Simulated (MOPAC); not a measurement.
System: SnSeS, space group P3m1 (No. 156).

Starting cell:
```cif
data_structure
_symmetry_space_group_name_H-M 'P 1'
_symmetry_Int_Tables_number 1
_cell_length_a 3.7602
_cell_length_b 3.7602
_cell_length_c 6.3640
_cell_angle_alpha 90.000
_cell_angle_beta 90.000
_cell_angle_gamma 120.000
_cell_volume 77.93
loop_
_atom_site_label
_atom_site_type_symbol
_atom_site_fract_x
_atom_site_fract_y
_atom_site_fract_z
_atom_site_occupancy
Sn1 Sn 0.33333 0.66667 0.00765 1
Se1 Se 0.00000 0.00000 0.75771 1
S1 S 0.66667 0.33333 0.23464 1
```

Computed with MOPAC 23.2.5: tight-binding or semiempirical theory, no spin polarisation; energies at scaled volumes of the given cell, shape and fractions fixed, counted from the fit's minimum, third-order Birch-Murnaghan fit. Level: PM7.

k mesh 1×1×1; occupations none; potentials the method's own minimal valence basis; program settings supercell 3,3,2.

What does the calculation give for the energy against volume? The volume takes the values 24.42, 24.94, 25.46, 25.98, 26.50, 27.01, 27.53 Å³/atom.

A third-order Birch–Murnaghan fit gives V0 = 26.09 Å³/atom, B0 = 112 GPa. The energy is 44.42 meV/atom at volume 24.42 Å³/atom and 24.46 meV/atom at 27.53 Å³/atom; the lowest computed point is at volume 25.98 Å³/atom (0.15 meV/atom).

```tsv
volume (Å³/atom)	energy (meV/atom)
24.42	44.42
24.94	20.05
25.46	5.65
25.98	0.15
26.50	2.19
27.01	10.55
27.53	24.46
```

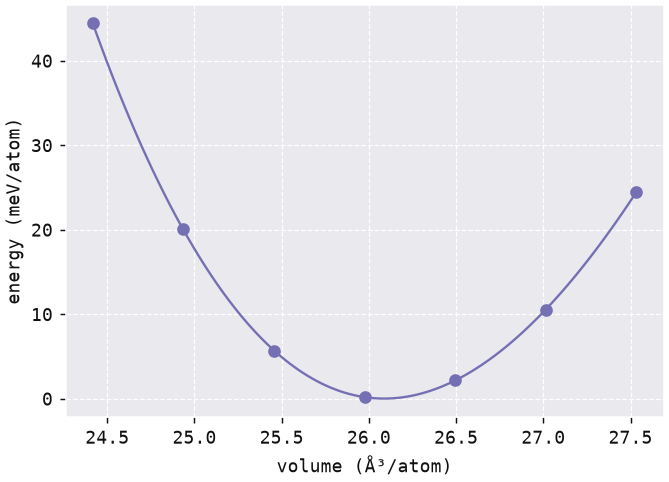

Caveats: gamma point supercell; shape and atomic fractions are frozen while scaling, which makes layered, chain and framework solids too stiff.

Cost: 8 timed runs behind this took 3.1 to 25 s of wall time each (median 3.2 s), on one thread of Arm Neoverse V2. Launch command: `mopac SnSeS.mop`. The hosts were shared, so the times are rough.
